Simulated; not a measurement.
# NaPH₂ (triplet): PBE, BLYP, r2SCAN, B97M-V, PBE0, B3LYP over vertical spin and charge gaps, def2-QZVPP

Aim: run NaPH₂ (triplet) with these functionals over vertical spin and charge gaps, and hold them against the top wave-function level at the same points.

The runs use an electronic-structure code, Gaussian basis; def2-QZVPP, all electrons in the functionals.

The runs, in order: PBE, BLYP, r2SCAN, B97M-V, PBE0, B3LYP, at charge 0, triplet; charge 0, singlet; charge 0, quintet; charge 1, doublet; charge 1, quartet.

2 further runs of the same task are left out: 2 set aside as unsound or not needed.

## Step 1: The geometry

The geometry is a PBE0/def2-TZVP stationary point (not a proven minimum).

4 atoms, charge 0, spin multiplicity 3.

Atoms are counted from 1 here; the program's logs count them from 0.

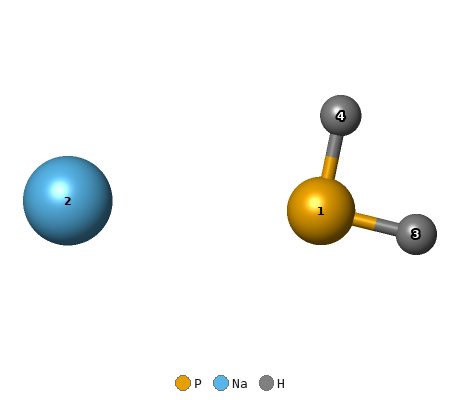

The geometry (phosphorus amber, sodium blue, hydrogen grey); atoms are numbered from 1 in the order of the file.

No dispersion term is added; B97M-V holds VV10 nonlocal correlation. B3LYP takes the VWN-RPA correlation.

The geometry shown and the zero of energy belong to the point charge 0, triplet. The yardstick, UCCSD(T), and other wave-function levels (R restricted, U unrestricted, valence and pair active spaces) come from earlier runs.

## Step 2: PBE, charge 0, triplet

Input file in.yaml:

```yaml
crystal:
  periodic: [false, false, false]
  atoms:
    - {symbol: P, position_ang: [0.000000, 0.043087, 1.485539]}
    - {symbol: Na, position_ang: [0.000000, -0.013997, -2.203989]}
    - {symbol: H, position_ang: [0.000000, 0.351389, 2.879640]}
    - {symbol: H, position_ang: [0.000000, -1.356203, 1.740145]}
basis:
  gaussian: {orbitals: "def2-QZVPP.json"}
magnetization: {spin_polarized: true, initial_magnetization: 2}
hamiltonian: {xc: {name: PBE}}
output: {orbitals: {seedname: orbitals}}
```

On the command line:

```console
> dft run in.yaml --threads 1 --pin off --events-out ev --progress --plain --max-ram 2393MiB
```

Log, cut to the lines that bear on the results:

```text
Functional definition: PBE
  name "PBE"
  cite "Perdew, Burke & Ernzerhof, Phys. Rev. Lett. 77, 3865 (1996) doi:10.1103/PhysRevLett.77.3865"
  parent pbe
[...]
817 factors; their error is unknown
[...]
mean field -13728.99133379 eV, -504.5311256723 hartree, gradient 4.2e-5 eV, S^2 2.005208; 0 other end points of the search recorded, 0 dependent functions left out
reference -13728.99140083 eV, -504.5311281358 hartree; 15, 13 occupied and 173, 175 virtual orbitals, 817 factors
Total energy: -13728.99140083 eV, -504.5311281358 hartree
```

Wall time 7 s (1 thread of Arm Neoverse V1, shared host).

From the report: ⟨S²⟩ of the determinant 2.005 (pure triplet: 2.00).

## Step 3: PBE, charge 0, singlet

Edit in.yaml of step 2 so:

```diff
@@ -9,3 +9,3 @@
   gaussian: {orbitals: "def2-QZVPP.json"}
-magnetization: {spin_polarized: true, initial_magnetization: 2}
+magnetization: {spin_polarized: true, initial_magnetization: 0}
 hamiltonian: {xc: {name: PBE}}
```

Same command.

Log, cut to the lines that bear on the results:

```text
Functional definition: PBE
  name "PBE"
  cite "Perdew, Burke & Ernzerhof, Phys. Rev. Lett. 77, 3865 (1996) doi:10.1103/PhysRevLett.77.3865"
  parent pbe
[...]
817 factors; their error is unknown
[...]
mean field -13729.36629914 eV, -504.5449053946 hartree, gradient 5.9e-5 eV, S^2 0.536804; 11 other end points of the search recorded, 0 dependent functions left out
reference -13729.36635890 eV, -504.5449075907 hartree; 14, 14 occupied and 174, 174 virtual orbitals, 817 factors
Total energy: -13729.36635890 eV, -504.5449075907 hartree
```

Wall time 40 s (1 thread of Arm Neoverse V1, shared host); peak memory 0.38 GiB.

From the report: ⟨S²⟩ of the determinant 0.537 (pure singlet: 0.00). The determinant is far from a pure spin state, so its energy mixes those of several spin states (harmless only where they are near-degenerate, as at dissociation).

From charge 0, triplet: -0.375 eV.

## Step 4: PBE, charge 0, quintet

Edit in.yaml of step 3 so:

```diff
@@ -9,3 +9,3 @@
   gaussian: {orbitals: "def2-QZVPP.json"}
-magnetization: {spin_polarized: true, initial_magnetization: 0}
+magnetization: {spin_polarized: true, initial_magnetization: 4}
 hamiltonian: {xc: {name: PBE}}
```

Same command.

Log, cut to the lines that bear on the results:

```text
Functional definition: PBE
  name "PBE"
  cite "Perdew, Burke & Ernzerhof, Phys. Rev. Lett. 77, 3865 (1996) doi:10.1103/PhysRevLett.77.3865"
  parent pbe
[...]
817 factors; their error is unknown
[...]
mean field -13723.13991080 eV, -504.3160898437 hartree, gradient 3.8e-5 eV, S^2 6.003143; 3 other end points of the search recorded, 0 dependent functions left out
reference -13723.13997882 eV, -504.3160923434 hartree; 16, 12 occupied and 172, 176 virtual orbitals, 817 factors
Total energy: -13723.13997882 eV, -504.3160923434 hartree
```

Run time: 12 s. Hardware: 1 thread of Arm Neoverse V1, shared host; peak memory 0.37 GiB.

From the report: ⟨S²⟩ of the determinant 6.003 (pure quintet: 6.00).

From charge 0, triplet: +5.851 eV.

## Step 5: PBE, charge 1, doublet

Edit in.yaml of step 4 so:

```diff
@@ -9,3 +9,4 @@
   gaussian: {orbitals: "def2-QZVPP.json"}
-magnetization: {spin_polarized: true, initial_magnetization: 4}
+total_charge: 1
+magnetization: {spin_polarized: true, initial_magnetization: 1}
 hamiltonian: {xc: {name: PBE}}
```

Same command.

Log, cut to the lines that bear on the results:

```text
Functional definition: PBE
  name "PBE"
  cite "Perdew, Burke & Ernzerhof, Phys. Rev. Lett. 77, 3865 (1996) doi:10.1103/PhysRevLett.77.3865"
  parent pbe
[...]
817 factors; their error is unknown
[...]
mean field -13723.90876061 eV, -504.3443445528 hartree, gradient 3.4e-5 eV, S^2 0.755821; 0 other end points of the search recorded, 0 dependent functions left out
reference -13723.90880669 eV, -504.3443462463 hartree; 14, 13 occupied and 174, 175 virtual orbitals, 817 factors
Total energy: -13723.90880669 eV, -504.3443462463 hartree
```

It took 6 s on 1 thread of Arm Neoverse V1, shared host.

From the report: ⟨S²⟩ of the determinant 0.756 (pure doublet: 0.75).

From charge 0, triplet: +5.083 eV.

## Step 6: PBE, charge 1, quartet

Edit in.yaml of step 5 so:

```diff
@@ -10,3 +10,3 @@
 total_charge: 1
-magnetization: {spin_polarized: true, initial_magnetization: 1}
+magnetization: {spin_polarized: true, initial_magnetization: 3}
 hamiltonian: {xc: {name: PBE}}
```

Same command.

Log, cut to the lines that bear on the results:

```text
Functional definition: PBE
  name "PBE"
  cite "Perdew, Burke & Ernzerhof, Phys. Rev. Lett. 77, 3865 (1996) doi:10.1103/PhysRevLett.77.3865"
  parent pbe
[...]
817 factors; their error is unknown
[...]
mean field -13718.89851022 eV, -504.1602212471 hartree, gradient 1.1e-5 eV, S^2 3.753531; 1 other end points of the search recorded, 0 dependent functions left out
reference -13718.89858561 eV, -504.1602240176 hartree; 15, 12 occupied and 173, 176 virtual orbitals, 817 factors
Total energy: -13718.89858561 eV, -504.1602240176 hartree
```

Wall time 11 s (1 thread of Arm Neoverse V1, shared host); peak memory 0.32 GiB.

From the report: ⟨S²⟩ of the determinant 3.754 (pure quartet: 3.75).

From charge 0, triplet: +10.093 eV.

## Step 7: BLYP, charge 0, triplet

Edit in.yaml of step 6 so:

```diff
@@ -9,5 +9,3 @@
   gaussian: {orbitals: "def2-QZVPP.json"}
-total_charge: 1
-magnetization: {spin_polarized: true, initial_magnetization: 3}
-hamiltonian: {xc: {name: PBE}}
-output: {orbitals: {seedname: orbitals}}
+magnetization: {spin_polarized: true, initial_magnetization: 2}
+hamiltonian: {xc: {name: BLYP}}
```

The command is unchanged.

Log, cut to the lines that bear on the results:

```text
Functional definition: BLYP
  name "BLYP"
  cite "Becke, Phys. Rev. A 38, 3098 (1988) doi:10.1103/PhysRevA.38.3098"
  cite "Lee, Yang & Parr, Phys. Rev. B 37, 785 (1988) doi:10.1103/PhysRevB.37.785"
[...]
817 factors; their error is unknown
[...]
mean field -13736.58369927 eV, -504.8101399572 hartree, gradient 1.0e-5 eV, S^2 2.003993; 0 other end points of the search recorded, 0 dependent functions left out
reference -13736.58404777 eV, -504.8101527644 hartree; 15, 13 occupied and 173, 175 virtual orbitals, 817 factors
Total energy: -13736.58404777 eV, -504.8101527644 hartree
```

Wall time 6.5 s (1 thread of Arm Neoverse V1, shared host).

From the report: ⟨S²⟩ of the determinant 2.004 (pure triplet: 2.00).

## Step 8: BLYP, charge 0, singlet

Edit in.yaml of step 7 so:

```diff
@@ -9,3 +9,3 @@
   gaussian: {orbitals: "def2-QZVPP.json"}
-magnetization: {spin_polarized: true, initial_magnetization: 2}
+magnetization: {spin_polarized: true, initial_magnetization: 0}
 hamiltonian: {xc: {name: BLYP}}
```

Launched as before.

Log, cut to the lines that bear on the results:

```text
Functional definition: BLYP
  name "BLYP"
  cite "Becke, Phys. Rev. A 38, 3098 (1988) doi:10.1103/PhysRevA.38.3098"
  cite "Lee, Yang & Parr, Phys. Rev. B 37, 785 (1988) doi:10.1103/PhysRevB.37.785"
[...]
817 factors; their error is unknown
[...]
mean field -13736.97704038 eV, -504.8245949767 hartree, gradient 2.3e-5 eV, S^2 0.559733; 9 other end points of the search recorded, 0 dependent functions left out
reference -13736.97738113 eV, -504.8246074989 hartree; 14, 14 occupied and 174, 174 virtual orbitals, 817 factors
Total energy: -13736.97738113 eV, -504.8246074989 hartree
```

Run time: 45 s. Hardware: 1 thread of Arm Neoverse V1, shared host; peak memory 0.39 GiB.

From the report: ⟨S²⟩ of the determinant 0.560 (pure singlet: 0.00). The determinant is far from a pure spin state, so its energy mixes those of several spin states (harmless only where they are near-degenerate, as at dissociation).

From charge 0, triplet: -0.393 eV.

## Step 9: BLYP, charge 0, quintet

Edit in.yaml of step 8 so:

```diff
@@ -9,3 +9,3 @@
   gaussian: {orbitals: "def2-QZVPP.json"}
-magnetization: {spin_polarized: true, initial_magnetization: 0}
+magnetization: {spin_polarized: true, initial_magnetization: 4}
 hamiltonian: {xc: {name: BLYP}}
```

Launched as before.

Log, cut to the lines that bear on the results:

```text
Functional definition: BLYP
  name "BLYP"
  cite "Becke, Phys. Rev. A 38, 3098 (1988) doi:10.1103/PhysRevA.38.3098"
  cite "Lee, Yang & Parr, Phys. Rev. B 37, 785 (1988) doi:10.1103/PhysRevB.37.785"
[...]
817 factors; their error is unknown
[...]
mean field -13730.53319356 eV, -504.5877879736 hartree, gradient 3.3e-5 eV, S^2 6.002547; 4 other end points of the search recorded, 0 dependent functions left out
reference -13730.53353723 eV, -504.5878006033 hartree; 16, 12 occupied and 172, 176 virtual orbitals, 817 factors
Total energy: -13730.53353723 eV, -504.5878006033 hartree
```

Run time: 16 s. Hardware: 1 thread of Arm Neoverse V1, shared host; peak memory 0.37 GiB.

From the report: ⟨S²⟩ of the determinant 6.003 (pure quintet: 6.00).

From charge 0, triplet: +6.051 eV.

## Step 10: BLYP, charge 1, doublet

Edit in.yaml of step 9 so:

```diff
@@ -9,3 +9,4 @@
   gaussian: {orbitals: "def2-QZVPP.json"}
-magnetization: {spin_polarized: true, initial_magnetization: 4}
+total_charge: 1
+magnetization: {spin_polarized: true, initial_magnetization: 1}
 hamiltonian: {xc: {name: BLYP}}
```

Launched as before.

Log, cut to the lines that bear on the results:

```text
Functional definition: BLYP
  name "BLYP"
  cite "Becke, Phys. Rev. A 38, 3098 (1988) doi:10.1103/PhysRevA.38.3098"
  cite "Lee, Yang & Parr, Phys. Rev. B 37, 785 (1988) doi:10.1103/PhysRevB.37.785"
[...]
817 factors; their error is unknown
[...]
mean field -13731.53014039 eV, -504.6244250939 hartree, gradient 9.1e-6 eV, S^2 0.754492; 0 other end points of the search recorded, 0 dependent functions left out
reference -13731.53045948 eV, -504.6244368204 hartree; 14, 13 occupied and 174, 175 virtual orbitals, 817 factors
Total energy: -13731.53045948 eV, -504.6244368204 hartree
```

It took 7 s on 1 thread of Arm Neoverse V1, shared host.

From the report: ⟨S²⟩ of the determinant 0.754 (pure doublet: 0.75).

From charge 0, triplet: +5.054 eV.

## Step 11: BLYP, charge 1, quartet

Edit in.yaml of step 10 so:

```diff
@@ -10,3 +10,3 @@
 total_charge: 1
-magnetization: {spin_polarized: true, initial_magnetization: 1}
+magnetization: {spin_polarized: true, initial_magnetization: 3}
 hamiltonian: {xc: {name: BLYP}}
```

Launched as before.

Log, cut to the lines that bear on the results:

```text
Functional definition: BLYP
  name "BLYP"
  cite "Becke, Phys. Rev. A 38, 3098 (1988) doi:10.1103/PhysRevA.38.3098"
  cite "Lee, Yang & Parr, Phys. Rev. B 37, 785 (1988) doi:10.1103/PhysRevB.37.785"
[...]
817 factors; their error is unknown
[...]
mean field -13726.42455111 eV, -504.4367981487 hartree, gradient 1.1e-5 eV, S^2 3.752522; 1 other end points of the search recorded, 0 dependent functions left out
reference -13726.42493588 eV, -504.4368122885 hartree; 15, 12 occupied and 173, 176 virtual orbitals, 817 factors
Total energy: -13726.42493588 eV, -504.4368122885 hartree
```

Wall time 11 s (1 thread of Arm Neoverse V1, shared host); peak memory 0.32 GiB.

From the report: ⟨S²⟩ of the determinant 3.753 (pure quartet: 3.75).

From charge 0, triplet: +10.159 eV.

## Step 12: r2SCAN, charge 0, triplet

Edit in.yaml of step 11 so:

```diff
@@ -9,4 +9,3 @@
   gaussian: {orbitals: "def2-QZVPP.json"}
-total_charge: 1
-magnetization: {spin_polarized: true, initial_magnetization: 3}
-hamiltonian: {xc: {name: BLYP}}
+magnetization: {spin_polarized: true, initial_magnetization: 2}
+hamiltonian: {xc: {name: r2SCAN}}
```

Launched as before.

Log, cut to the lines that bear on the results:

```text
Functional definition: r2SCAN
  name "r2SCAN"
  cite "Furness, Kaplan, Ning, Perdew & Sun, J. Phys. Chem. Lett. 11, 8208 (2020) doi:10.1021/acs.jpclett.0c02405"
  cite "Furness, Kaplan, Ning, Perdew & Sun, J. Phys. Chem. Lett. 11, 9248 (2020) doi:10.1021/acs.jpclett.0c03077"
  parent r2scan
[...]
817 factors; their error is unknown
[...]
mean field -13734.97487766 eV, -504.7510168535 hartree, gradient 3.6e-5 eV, S^2 2.010343; 0 other end points of the search recorded, 0 dependent functions left out
reference -13734.97491489 eV, -504.7510182217 hartree; 15, 13 occupied and 173, 175 virtual orbitals, 817 factors
Total energy: -13734.97491489 eV, -504.7510182217 hartree
```

It took 13 s on 1 thread of Arm Neoverse V1, shared host; peak memory 0.26 GiB.

From the report: ⟨S²⟩ of the determinant 2.010 (pure triplet: 2.00).

## Step 13: r2SCAN, charge 0, singlet

Edit in.yaml of step 12 so:

```diff
@@ -9,3 +9,3 @@
   gaussian: {orbitals: "def2-QZVPP.json"}
-magnetization: {spin_polarized: true, initial_magnetization: 2}
+magnetization: {spin_polarized: true, initial_magnetization: 0}
 hamiltonian: {xc: {name: r2SCAN}}
```

Launched as before.

Log, cut to the lines that bear on the results:

```text
Functional definition: r2SCAN
  name "r2SCAN"
  cite "Furness, Kaplan, Ning, Perdew & Sun, J. Phys. Chem. Lett. 11, 8208 (2020) doi:10.1021/acs.jpclett.0c02405"
  cite "Furness, Kaplan, Ning, Perdew & Sun, J. Phys. Chem. Lett. 11, 9248 (2020) doi:10.1021/acs.jpclett.0c03077"
  parent r2scan
[...]
817 factors; their error is unknown
[...]
mean field -13735.25506566 eV, -504.7613135726 hartree, gradient 2.2e-5 eV, S^2 0.530423; 10 other end points of the search recorded, 0 dependent functions left out
reference -13735.25510376 eV, -504.7613149729 hartree; 14, 14 occupied and 174, 174 virtual orbitals, 817 factors
Total energy: -13735.25510376 eV, -504.7613149729 hartree
```

Wall time 67 s (1 thread of Arm Neoverse V1, shared host); peak memory 0.44 GiB.

From the report: ⟨S²⟩ of the determinant 0.530 (pure singlet: 0.00). The determinant is far from a pure spin state, so its energy mixes those of several spin states (harmless only where they are near-degenerate, as at dissociation).

From charge 0, triplet: -0.280 eV.

## Step 14: r2SCAN, charge 0, quintet

Edit in.yaml of step 13 so:

```diff
@@ -9,3 +9,3 @@
   gaussian: {orbitals: "def2-QZVPP.json"}
-magnetization: {spin_polarized: true, initial_magnetization: 0}
+magnetization: {spin_polarized: true, initial_magnetization: 4}
 hamiltonian: {xc: {name: r2SCAN}}
```

The command is unchanged.

Log, cut to the lines that bear on the results:

```text
Functional definition: r2SCAN
  name "r2SCAN"
  cite "Furness, Kaplan, Ning, Perdew & Sun, J. Phys. Chem. Lett. 11, 8208 (2020) doi:10.1021/acs.jpclett.0c02405"
  cite "Furness, Kaplan, Ning, Perdew & Sun, J. Phys. Chem. Lett. 11, 9248 (2020) doi:10.1021/acs.jpclett.0c03077"
  parent r2scan
[...]
817 factors; their error is unknown
[...]
mean field -13729.18912199 eV, -504.5383942544 hartree, gradient 2.6e-5 eV, S^2 6.006388; 4 other end points of the search recorded, 0 dependent functions left out
reference -13729.18916605 eV, -504.5383958736 hartree; 16, 12 occupied and 172, 176 virtual orbitals, 817 factors
Total energy: -13729.18916605 eV, -504.5383958736 hartree
```

Wall time 27 s (1 thread of Arm Neoverse V1, shared host); peak memory 0.41 GiB.

From the report: ⟨S²⟩ of the determinant 6.006 (pure quintet: 6.00).

From charge 0, triplet: +5.786 eV.

## Step 15: r2SCAN, charge 1, doublet

Edit in.yaml of step 14 so:

```diff
@@ -9,3 +9,4 @@
   gaussian: {orbitals: "def2-QZVPP.json"}
-magnetization: {spin_polarized: true, initial_magnetization: 4}
+total_charge: 1
+magnetization: {spin_polarized: true, initial_magnetization: 1}
 hamiltonian: {xc: {name: r2SCAN}}
```

Launched as before.

Log, cut to the lines that bear on the results:

```text
Functional definition: r2SCAN
  name "r2SCAN"
  cite "Furness, Kaplan, Ning, Perdew & Sun, J. Phys. Chem. Lett. 11, 8208 (2020) doi:10.1021/acs.jpclett.0c02405"
  cite "Furness, Kaplan, Ning, Perdew & Sun, J. Phys. Chem. Lett. 11, 9248 (2020) doi:10.1021/acs.jpclett.0c03077"
  parent r2scan
[...]
817 factors; their error is unknown
[...]
mean field -13730.08955361 eV, -504.5714845064 hartree, gradient 8.0e-5 eV, S^2 0.760876; 0 other end points of the search recorded, 0 dependent functions left out
reference -13730.08956970 eV, -504.5714850977 hartree; 14, 13 occupied and 174, 175 virtual orbitals, 817 factors
Total energy: -13730.08956970 eV, -504.5714850977 hartree
```

Run time: 12 s. Hardware: 1 thread of Arm Neoverse V1, shared host; peak memory 0.26 GiB.

From the report: ⟨S²⟩ of the determinant 0.761 (pure doublet: 0.75).

From charge 0, triplet: +4.885 eV.

## Step 16: r2SCAN, charge 1, quartet

Edit in.yaml of step 15 so:

```diff
@@ -10,3 +10,3 @@
 total_charge: 1
-magnetization: {spin_polarized: true, initial_magnetization: 1}
+magnetization: {spin_polarized: true, initial_magnetization: 3}
 hamiltonian: {xc: {name: r2SCAN}}
```

Launched as before.

Log, cut to the lines that bear on the results:

```text
Functional definition: r2SCAN
  name "r2SCAN"
  cite "Furness, Kaplan, Ning, Perdew & Sun, J. Phys. Chem. Lett. 11, 8208 (2020) doi:10.1021/acs.jpclett.0c02405"
  cite "Furness, Kaplan, Ning, Perdew & Sun, J. Phys. Chem. Lett. 11, 9248 (2020) doi:10.1021/acs.jpclett.0c03077"
  parent r2scan
[...]
817 factors; their error is unknown
[...]
mean field -13724.95574729 eV, -504.3828206037 hartree, gradient 3.1e-5 eV, S^2 3.756668; 1 other end points of the search recorded, 0 dependent functions left out
reference -13724.95577623 eV, -504.3828216672 hartree; 15, 12 occupied and 173, 176 virtual orbitals, 817 factors
Total energy: -13724.95577623 eV, -504.3828216672 hartree
```

Run time: 20 s. Hardware: 1 thread of Arm Neoverse V1, shared host; peak memory 0.37 GiB.

From the report: ⟨S²⟩ of the determinant 3.757 (pure quartet: 3.75).

From charge 0, triplet: +10.019 eV.

## Step 17: B97M-V, charge 0, triplet

Edit in.yaml of step 16 so:

```diff
@@ -9,4 +9,3 @@
   gaussian: {orbitals: "def2-QZVPP.json"}
-total_charge: 1
-magnetization: {spin_polarized: true, initial_magnetization: 3}
-hamiltonian: {xc: {name: r2SCAN}}
+magnetization: {spin_polarized: true, initial_magnetization: 2}
+hamiltonian: {xc: {name: B97M-V}}
```

Same command.

Log, cut to the lines that bear on the results:

```text
Functional definition: B97M-V
  name "B97M-V"
  cite "Mardirossian & Head-Gordon, J. Chem. Phys. 142, 074111 (2015) doi:10.1063/1.4907719"
  cite "Becke, J. Chem. Phys. 107, 8554 (1997) doi:10.1063/1.475007"
  cite "Vydrov & Van Voorhis, J. Chem. Phys. 133, 244103 (2010) doi:10.1063/1.3521275"
  # Of w^i u^j: cxij and so on, Table III.
[...]
  gx(w, u) = cx00 + cx01*u + cx02*u^2 + (cx10 + cx11*u)*w
[...]
  gos(w, u) = cos00 + cos01*u + cos03*u^3 + cos10*w + cos32*w^3*u^2
[...]
      + integral(e_c_pw_mod_opposite_spin*gos(b97_w_opposite, b97_u_opposite)) + vv10(b, c)
817 factors; their error is unknown
[...]
mean field -13733.06790298 eV, -504.6809368267 hartree, gradient 6.5e-5 eV, S^2 2.005845; 0 other end points of the search recorded, 0 dependent functions left out
reference -13733.06800297 eV, -504.6809405012 hartree; 15, 13 occupied and 173, 175 virtual orbitals, 817 factors
Total energy: -13733.06800297 eV, -504.6809405012 hartree
```

Run time: 24 s. Hardware: 1 thread of Arm Neoverse V1, shared host; peak memory 0.4 GiB.

From the report: ⟨S²⟩ of the determinant 2.006 (pure triplet: 2.00).

## Step 18: B97M-V, charge 0, singlet

Edit in.yaml of step 17 so:

```diff
@@ -9,3 +9,3 @@
   gaussian: {orbitals: "def2-QZVPP.json"}
-magnetization: {spin_polarized: true, initial_magnetization: 2}
+magnetization: {spin_polarized: true, initial_magnetization: 0}
 hamiltonian: {xc: {name: B97M-V}}
```

The command is unchanged.

Log, cut to the lines that bear on the results:

```text
Functional definition: B97M-V
  name "B97M-V"
  cite "Mardirossian & Head-Gordon, J. Chem. Phys. 142, 074111 (2015) doi:10.1063/1.4907719"
  cite "Becke, J. Chem. Phys. 107, 8554 (1997) doi:10.1063/1.475007"
  cite "Vydrov & Van Voorhis, J. Chem. Phys. 133, 244103 (2010) doi:10.1063/1.3521275"
  # Of w^i u^j: cxij and so on, Table III.
[...]
  gx(w, u) = cx00 + cx01*u + cx02*u^2 + (cx10 + cx11*u)*w
[...]
  gos(w, u) = cos00 + cos01*u + cos03*u^3 + cos10*w + cos32*w^3*u^2
[...]
      + integral(e_c_pw_mod_opposite_spin*gos(b97_w_opposite, b97_u_opposite)) + vv10(b, c)
817 factors; their error is unknown
[...]
mean field -13733.46433571 eV, -504.6955054608 hartree, gradient 1.6e-5 eV, S^2 0.500289; 7 other end points of the search recorded, 0 dependent functions left out
reference -13733.46442621 eV, -504.6955087867 hartree; 14, 14 occupied and 174, 174 virtual orbitals, 817 factors
Total energy: -13733.46442621 eV, -504.6955087867 hartree
```

Run time: 1.9 min. Hardware: 1 thread of Arm Neoverse V1, shared host; peak memory 0.53 GiB.

From the report: ⟨S²⟩ of the determinant 0.500 (pure singlet: 0.00). The determinant is far from a pure spin state, so its energy mixes those of several spin states (harmless only where they are near-degenerate, as at dissociation).

From charge 0, triplet: -0.396 eV.

[end of part 1 of 2]
